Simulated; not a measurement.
# Bands of MgBr₂ along high-symmetry lines

A single layer of MgBr₂ with a hexagonal cell, 3.0 Å from its lowest to its highest nuclei; a = 3.884 Å in the plane. These bands were taken from a PBE calculation by the program (a plane-wave cutoff of 420 eV and 7 × 7 × 1 k-points). Zero is the top of the valence band.

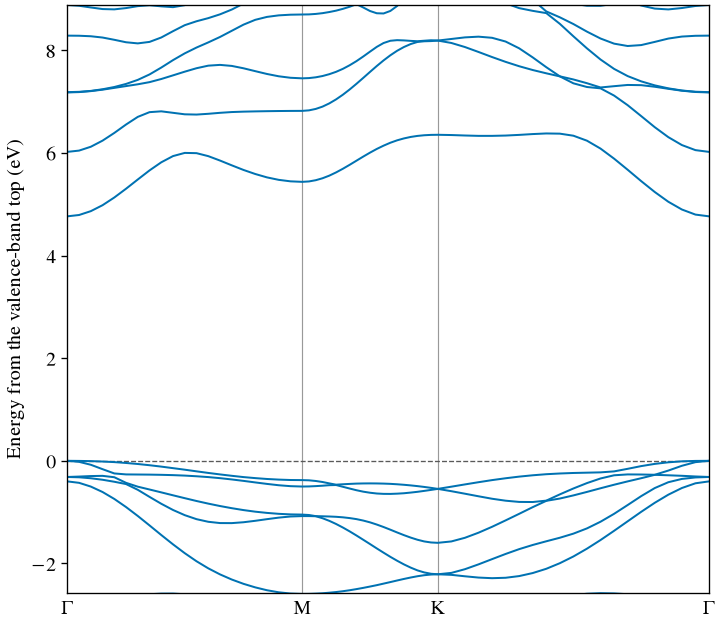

**Where on the path is the highest filled state?** At Γ.

**Where does the lowest empty state lie?** At Γ.

**Is the gap on this path direct, and how large is it?** Direct, 4.76 eV.

Gaps from PBE tend to fall short of measured ones, often by a third or more. The run leaves out spin–orbit coupling, which splits some of these bands by up to a few tenths of an eV.

Cost of the run (SCF and bands, PBE, MgBr2, 3 atoms, k-mesh 7×7×1, cutoff 420 eV): 2 s of wall time on 4 threads of AMD EPYC 7R13 (Zen 3), shared host.
